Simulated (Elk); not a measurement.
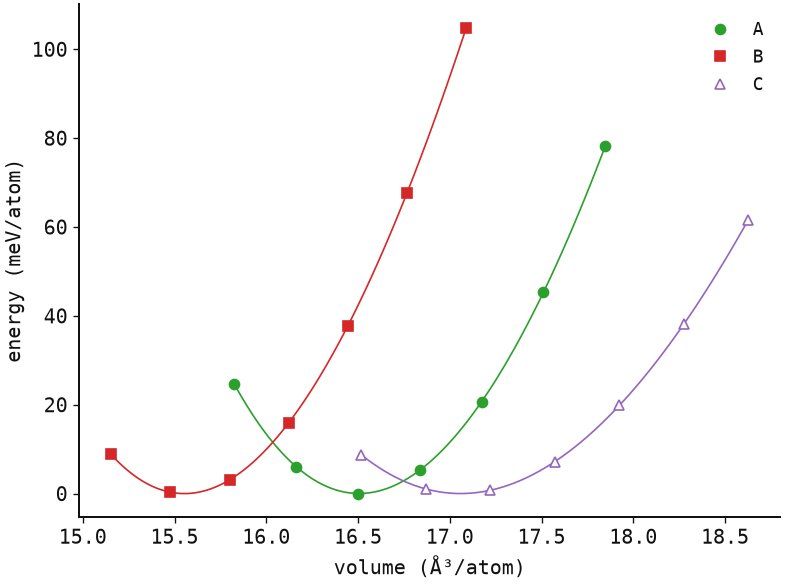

The picture above shows the energy against volume, with one curve for each compound, for TaRu, TaTi and TaW (all in space group Cmmm (No. 65)). The labels are replaced by letters.

Computed with Elk 11.2.3 (patched build): all-electron LAPW DFT, no spin polarisation; energies at scaled volumes of the given cell, shape and fractions fixed, counted from the fit's minimum, third-order Birch-Murnaghan fit. Level: PBEsol.

| setting | value |
| --- | --- |
| occupations | Fermi–Dirac |
| smearing width | 0.05 eV |
| potentials | APW+lo converged |

### Which letter stands for which compound?

A: TaW; B: TaRu; C: TaTi.

Limits of the calculation: shape and atomic fractions are frozen while scaling, which makes layered, chain and framework solids too stiff.

Run times: 3 timed runs behind this (PBEsol single point; inputs of 2 atoms) took 28 to 54 min of wall time each, on 2 threads of various Arm Neoverse and Intel Xeon processors. Launch command: `OMP_NUM_THREADS=2 elk`. The hosts were shared, so the times are rough.
